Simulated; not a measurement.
# VIr₃: a superstructure and its bands

VIr₃, cubic, space group Pm3̄m (No. 221), a = 3.812 Å. Its primitive cell is four times as large as that of a simpler lattice with one atom a cell, if the elements that take turns on its sites are counted as one. Each dot is a state; its area is the share of a small-cell state that it holds at that k. Taken from an r²SCAN calculation by the program (a plane-wave cutoff of 500 eV and 10 × 10 × 10 k-points). Zero is the Fermi level. Labels are those of the small cell's zone, taken as ideal.

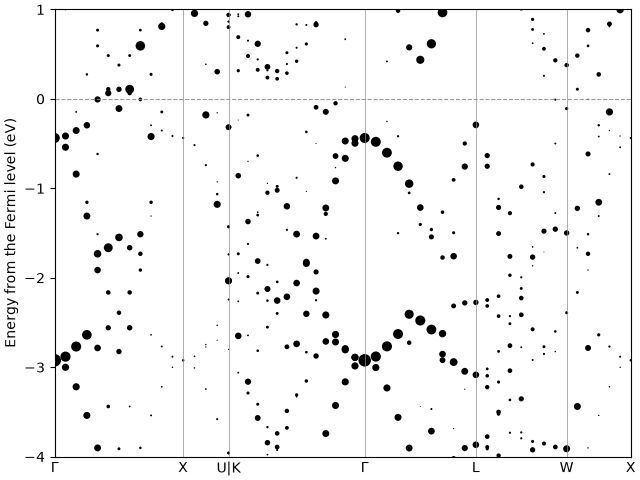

Levels that hold at least 0.8 of a state, those at one energy counted together, carry 53 % of the filled weight down to −4.0 eV, fragments under one half 26 %. Parts of the simple lattice's bands survive, others are split by the order. Deeper bands aren't counted, and may be mixed less or more.

**Why are some of the bands faint?** The true cell is four times as large, so four wave vectors of the small cell fold onto one, and the order mixes their states. A state's shares over them add up to one. A state that is faint here has its weight at the others.

The run has no spin–orbit coupling, which matters for Ir.

The run (SCF, states at listed k-points, bands and DOS, r2SCAN, spin-polarised, VIr3, 4 atoms, k-mesh 10×10×10, cutoff 500 eV, dense mesh 12×12×12) took 1.9 min on 2 threads of Arm Neoverse N1, shared host.
